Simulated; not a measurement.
# CH₅NSn: ionisation energy by level of theory

Aim: the vertical ionisation energy of CH₅NSn, as cation minus neutral at the neutral's geometry, on several levels, and how well −ε(HOMO) stands in for it.

Method: unrestricted cation, the program's frozen cores in correlated methods; program: unnamed code, Gaussian basis.

Plan: UKS PBE-D4/def2-TZVPP; UKS r2SCAN-D4/def2-TZVPP; UKS PBE0-D4/def2-TZVPP; UKS B3LYP-D4/def2-TZVPP; UKS wB97X-V/def2-TZVPP; UKS wB97M-V/def2-TZVPP; UKS B2PLYP/def2-TZVPP; UHF-CCSD(T)/def2-TZVPP; UHF-CCSD(T)/def2-QZVPP; extrapolation to the limit; then −ε(HOMO) from the neutral's earlier runs with LDA (SPW92), PBE-D4, revPBE-D4, BLYP-D4, r2SCAN-D4, B97M-V, PBE0-D4, B3LYP-D4, r2SCANh-D4, r2SCAN0-D4, HSE06-D4, BHLYP-D4, CAM-B3LYP-D4, LC-ωPBE, ωB97X-V, ωB97M-V.

1 further run of the same task is left out (for a known fault of the program).

## Step 1: The relaxed structure

An earlier PBE0-D4 in a triple-zeta def2 set relaxation fixed the geometry. Sn takes the def2 core potential; no spin-orbit term is included.

SMILES `[CH3][Sn][NH2]`, 8 atoms, charge 0, spin multiplicity 1.

Atoms are counted from 1 here; the program's logs count them from 0.

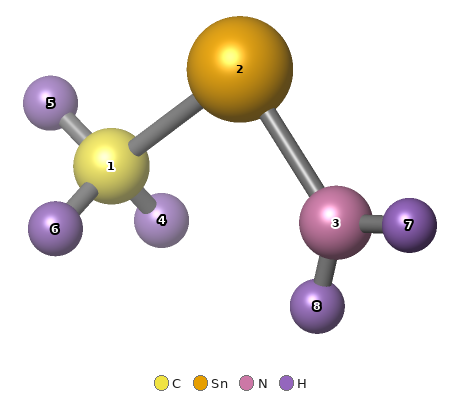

The structure; carbon yellow, tin amber, nitrogen pink, hydrogen purple; atoms are numbered from 1 in the order of the file.

## Step 2: Cation, UKS PBE-D4/def2-TZVPP

The input, in.yaml:

```yaml
crystal:
  periodic: [false, false, false]
  atoms:
    - {symbol: C, position_ang: [-0.740281, 0.930417, -0.609666]}
    - {symbol: Sn, position_ang: [1.321551, 0.707535, 0.102295]}
    - {symbol: N, position_ang: [0.999382, -1.173010, 0.749372]}
    - {symbol: H, position_ang: [-1.016172, 0.080539, -1.239985]}
    - {symbol: H, position_ang: [-0.877360, 1.850757, -1.179764]}
    - {symbol: H, position_ang: [-1.419788, 0.951739, 0.247915]}
    - {symbol: H, position_ang: [1.702356, -1.738306, 1.198486]}
    - {symbol: H, position_ang: [0.122510, -1.666770, 0.675648]}
basis:
  gaussian: {orbitals: def2-TZVPP}
total_charge: 1
magnetization: {spin_polarized: true, initial_magnetization: 1}
hamiltonian: {xc: pbe, dispersion: d4}
```

The run is started by

```sh
> dft run in.yaml --threads 2 --pin off --events-out ev --progress --plain --max-ram 32768MiB --backend cpu
```

The program printed:

```text
Functional definition: PBE
  name "PBE"
  cite "Perdew, Burke & Ernzerhof, Phys. Rev. Lett. 77, 3865 (1996) doi:10.1103/PhysRevLett.77.3865"
  parent pbe
  parameter kappa = 0.804
  parameter beta = 0.06672455060314922
  exchange = pbe_x(kappa = kappa, mu = beta*pi^2/3)
  correlation = pbe_c(beta = beta)
1018 factors; their error is unknown
mean field evaluation 1: about -8391.7980 eV, gradient 9.4e1 eV
mean field evaluation 2: about -8236.6645 eV, gradient 1.6e2 eV
mean field evaluation 4: about -8416.3468 eV, gradient 4.9e1 eV
mean field evaluation 8: about -8429.8994 eV, gradient 1.0e0 eV
mean field evaluation 16: about -8429.8895 eV, gradient 4.4e-3 eV
mean field evaluation 32: about -8429.7452 eV, gradient 3.7e0 eV
mean field -8429.88951019 eV, -309.7927255152 hartree, gradient 2.4e-5 eV, S^2 0.755322; 3 other end points of the search recorded, 0 dependent functions left out
reference -8429.88955108 eV, -309.7927270177 hartree; 20, 19 occupied and 162, 163 virtual orbitals, 1018 factors
Total energy: -8430.01392935 eV, -309.7972978351 hartree
```

Run time: 6.5 s. Hardware: 2 threads, shared host.

The neutral molecule at this level: -8438.1651 eV. Difference: 8.151 eV. ⟨S²⟩ = 0.755.

## Step 3: Cation, UKS r2SCAN-D4/def2-TZVPP

in.yaml, as its differences from that of step 2:

```diff
@@ -15,2 +15,2 @@
 magnetization: {spin_polarized: true, initial_magnetization: 1}
-hamiltonian: {xc: pbe, dispersion: d4}
+hamiltonian: {xc: r2scan, dispersion: d4}
```

Same command.

The program printed:

```text
Functional definition: r2SCAN
  name "r2SCAN"
  cite "Furness, Kaplan, Ning, Perdew & Sun, J. Phys. Chem. Lett. 11, 8208 (2020) doi:10.1021/acs.jpclett.0c02405"
  cite "Furness, Kaplan, Ning, Perdew & Sun, J. Phys. Chem. Lett. 11, 9248 (2020) doi:10.1021/acs.jpclett.0c03077"
  parent r2scan
  parameter k0 = 0.174
  parameter k1 = 0.065
  parameter a1 = 4.9479
  exchange = r2scan_x(k0 = k0, k1 = k1, a1 = a1)
  correlation = r2scan_c
1018 factors; their error is unknown
mean field evaluation 1: about -8401.7745 eV, gradient 8.6e1 eV
mean field evaluation 2: about -8274.7948 eV, gradient 1.5e2 eV
mean field evaluation 4: about -8423.1830 eV, gradient 4.3e1 eV
mean field evaluation 8: about -8433.9570 eV, gradient 8.1e-1 eV
mean field evaluation 16: about -8433.9486 eV, gradient 5.7e-3 eV
mean field evaluation 32: about -8433.7068 eV, gradient 4.1e0 eV
mean field -8433.94858461 eV, -309.9418937489 hartree, gradient 7.3e-5 eV, S^2 0.763798; 3 other end points of the search recorded, 0 dependent functions left out
reference -8433.94859961 eV, -309.9418943001 hartree; 20, 19 occupied and 162, 163 virtual orbitals, 1018 factors
Total energy: -8433.97614368 eV, -309.9429065257 hartree
```

Wall time 11 s (2 threads, shared host).

Less the neutral's -8442.1246 eV (earlier run), this gives 8.148 eV. ⟨S²⟩ = 0.764.

## Step 4: Cation, UKS PBE0-D4/def2-TZVPP

in.yaml, as its differences from that of step 3:

```diff
@@ -15,2 +15,2 @@
 magnetization: {spin_polarized: true, initial_magnetization: 1}
-hamiltonian: {xc: r2scan, dispersion: d4}
+hamiltonian: {xc: pbe0, dispersion: d4}
```

Launched as before.

The program printed:

```text
Functional definition: PBE0
  name "PBE0"
  cite "Adamo & Barone, J. Chem. Phys. 110, 6158 (1999) doi:10.1063/1.478522"
  cite "Perdew, Burke & Ernzerhof, Phys. Rev. Lett. 77, 3865 (1996) doi:10.1103/PhysRevLett.77.3865"
  parent pbe
  parameter a = 0.25
  parameter kappa = 0.804
  parameter beta = 0.06672455060314922
  exchange = (1 - a)*pbe_x(kappa = kappa, mu = beta*pi^2/3) + a*exact_x
  correlation = pbe_c(beta = beta)
1091 factors; their error is unknown
mean field evaluation 1: about -8403.5482 eV, gradient 7.9e1 eV
mean field evaluation 2: about -8310.6032 eV, gradient 1.3e2 eV
mean field evaluation 4: about -8428.4745 eV, gradient 1.9e1 eV
mean field evaluation 8: about -8430.1827 eV, gradient 1.6e-1 eV
mean field evaluation 16: about -8430.2591 eV, gradient 4.0e-3 eV
mean field evaluation 32: about -8428.9967 eV, gradient 1.1e1 eV
mean field -8430.25909505 eV, -309.8063075083 hartree, gradient 3.3e-5 eV, S^2 0.761204; 2 other end points of the search recorded, 0 dependent functions left out
reference -8430.25912521 eV, -309.8063086167 hartree; 20, 19 occupied and 162, 163 virtual orbitals, 1091 factors
Total energy: -8430.36343700 eV, -309.8101420040 hartree
```

It took 9.5 s on 2 threads, shared host.

Less the neutral's -8438.5684 eV (earlier run), this gives 8.205 eV. ⟨S²⟩ = 0.761.

## Step 5: Cation, UKS B3LYP-D4/def2-TZVPP

in.yaml, as its differences from that of step 4:

```diff
@@ -15,2 +15,2 @@
 magnetization: {spin_polarized: true, initial_magnetization: 1}
-hamiltonian: {xc: pbe0, dispersion: d4}
+hamiltonian: {xc: {name: B3LYP}, dispersion: d4}
```

The command is unchanged.

The program printed:

```text
Functional definition: B3LYP
  name "B3LYP"
  cite "Stephens, Devlin, Chabalowski & Frisch, J. Phys. Chem. 98, 11623 (1994) doi:10.1021/j100096a001"
  cite "Becke, Phys. Rev. A 38, 3098 (1988) doi:10.1103/PhysRevA.38.3098"
  cite "Lee, Yang & Parr, Phys. Rev. B 37, 785 (1988) doi:10.1103/PhysRevB.37.785"
  cite "Vosko, Wilk & Nusair, Can. J. Phys. 58, 1200 (1980) doi:10.1139/p80-159"
  parameter a0 = 0.2
  parameter ax = 0.72
  parameter ac = 0.81
  exchange = (1 - a0 - ax)*slater_x + ax*b88_x + a0*exact_x
  correlation = (1 - ac)*vwn_rpa_c + ac*lyp_c
1062 factors; their error is unknown
mean field evaluation 1: about -8404.6300 eV, gradient 8.5e1 eV
mean field evaluation 2: about -8289.3561 eV, gradient 1.4e2 eV
mean field evaluation 4: about -8426.4220 eV, gradient 4.0e1 eV
mean field evaluation 8: about -8435.3836 eV, gradient 6.3e-1 eV
mean field evaluation 16: about -8435.4450 eV, gradient 4.3e-3 eV
mean field -8435.44497767 eV, -309.9968851793 hartree, gradient 3.4e-5 eV, S^2 0.757995; 2 other end points of the search recorded, 0 dependent functions left out
reference -8435.44521169 eV, -309.9968937794 hartree; 20, 19 occupied and 162, 163 virtual orbitals, 1062 factors
Total energy: -8435.64932312 eV, -310.0043947361 hartree
```

Run time: 8.5 s. Hardware: 2 threads, shared host.

Less the neutral's -8443.9579 eV (earlier run), this gives 8.309 eV. ⟨S²⟩ = 0.758.

## Step 6: Cation, UKS wB97X-V/def2-TZVPP

in.yaml, as its differences from that of step 5:

```diff
@@ -15,2 +15,2 @@
 magnetization: {spin_polarized: true, initial_magnetization: 1}
-hamiltonian: {xc: {name: B3LYP}, dispersion: d4}
+hamiltonian: {xc: {name: wB97X-V}}
```

Launched as before.

The program printed:

```text
Functional definition: wB97X-V
  name "wB97X-V"
  cite "Mardirossian & Head-Gordon, Phys. Chem. Chem. Phys. 16, 9904 (2014) doi:10.1039/C3CP54374A"
  cite "Becke, J. Chem. Phys. 107, 8554 (1997) doi:10.1063/1.475007"
  cite "Vydrov & Van Voorhis, J. Chem. Phys. 133, 244103 (2010) doi:10.1063/1.3521275"
  parameter omega = 0.3/bohr
  parameter cx = 0.167
  parameter cx1 = 0.603
  parameter cx2 = 1.194
  parameter css0 = 0.556
  parameter css1 = -0.257
  parameter cos0 = 1.219
  parameter cos1 = -1.850
  parameter b = 6.0
  parameter c = 0.01
  exchange = spin_sum(e_x_unif_sr(omega)*poly(b97_u_x, 1 - cx, cx1, cx2)) + cx*exact_x_sr(omega) + exact_x_lr(omega)
  correlation = spin_sum(e_c_pw_same_spin*poly(b97_u_same, css0, css1))
      + integral(e_c_pw_opposite_spin*poly(b97_u_opposite, cos0, cos1)) + vv10(b, c)
1062 factors; their error is unknown
258 factors; integrals over basis functions are off by at most 1.6e-5 eV
mean field evaluation 1: about -8414.6904 eV, gradient 6.4e1 eV
mean field evaluation 2: about -8388.1169 eV, gradient 8.9e1 eV
mean field evaluation 4: about -8431.4030 eV, gradient 6.7e0 eV
mean field evaluation 8: about -8431.7035 eV, gradient 1.9e-1 eV
mean field evaluation 16: about -8431.7555 eV, gradient 1.5e-3 eV
mean field -8431.75550862 eV, -309.8612996925 hartree, gradient 3.0e-5 eV, S^2 0.763089; 2 other end points of the search recorded, 0 dependent functions left out
reference -8431.75550706 eV, -309.8612996353 hartree; 20, 19 occupied and 162, 163 virtual orbitals, 1062 factors
Total energy: -8431.75550706 eV, -309.8612996353 hartree
```

Run time: 19 s. Hardware: 2 threads, shared host; peak memory 0.64 GiB.

Less the neutral's -8440.0473 eV (earlier run), this gives 8.292 eV. ⟨S²⟩ = 0.763.

## Step 7: Cation, UKS wB97M-V/def2-TZVPP

in.yaml, as its differences from that of step 6:

```diff
@@ -15,2 +15,2 @@
 magnetization: {spin_polarized: true, initial_magnetization: 1}
-hamiltonian: {xc: {name: wB97X-V}}
+hamiltonian: {xc: {name: wB97M-V}}
```

The command is unchanged.

The program printed:

```text
Functional definition: wB97M-V
  name "wB97M-V"
  cite "Mardirossian & Head-Gordon, J. Chem. Phys. 144, 214110 (2016) doi:10.1063/1.4952647"
  cite "Becke, J. Chem. Phys. 107, 8554 (1997) doi:10.1063/1.475007"
  cite "Vydrov & Van Voorhis, J. Chem. Phys. 133, 244103 (2010) doi:10.1063/1.3521275"
  # Of w^i u^j: cxij and so on, Table III.
  parameter omega = 0.3/bohr
  parameter cx = 0.15
  parameter cx01 = 1.007
  parameter cx10 = 0.259
  parameter css00 = 0.443
  parameter css04 = -1.437
  parameter css10 = -4.535
  parameter css20 = -3.390
  parameter css43 = 4.278
  parameter cos00 = 1.000
  parameter cos10 = 1.358
  parameter cos20 = 2.924
  parameter cos21 = -8.812
  parameter cos60 = -1.390
  parameter cos61 = 9.142
  parameter b = 6.0
  parameter c = 0.01
  gx(w, u) = 1 - cx + cx01*u + cx10*w
  gss(w, u) = css00 + css04*u^4 + css10*w + css20*w^2 + css43*w^4*u^3
  gos(w, u) = cos00 + cos10*w + (cos20 + cos21*u)*w^2 + (cos60 + cos61*u)*w^6
  exchange = spin_sum(e_x_unif_sr(omega)*gx(b97_w, b97_u_x)) + cx*exact_x_sr(omega) + exact_x_lr(omega)
  correlation = spin_sum(e_c_pw_mod_same_spin*gss(b97_w, b97_u_same))
      + integral(e_c_pw_mod_opposite_spin*gos(b97_w_opposite, b97_u_opposite)) + vv10(b, c)
1062 factors; their error is unknown
258 factors; integrals over basis functions are off by at most 1.6e-5 eV
mean field evaluation 1: about -8412.3039 eV, gradient 6.6e1 eV
mean field evaluation 2: about -8382.9128 eV, gradient 9.2e1 eV
mean field evaluation 4: about -8430.1029 eV, gradient 7.3e0 eV
mean field evaluation 8: about -8430.4396 eV, gradient 1.7e-1 eV
mean field evaluation 16: about -8430.4845 eV, gradient 1.7e-3 eV
mean field evaluation 32: about -8430.3876 eV, gradient 4.0e0 eV
mean field -8430.48451289 eV, -309.8145914612 hartree, gradient 4.2e-5 eV, S^2 0.760508; 2 other end points of the search recorded, 0 dependent functions left out
reference -8430.48456081 eV, -309.8145932220 hartree; 20, 19 occupied and 162, 163 virtual orbitals, 1062 factors
Total energy: -8430.48456081 eV, -309.8145932220 hartree
```

Run time: 22 s. Hardware: 2 threads, shared host; peak memory 0.69 GiB.

Less the neutral's -8438.7782 eV (earlier run), this gives 8.294 eV. ⟨S²⟩ = 0.761.

(Continued in part 2 of 2.)
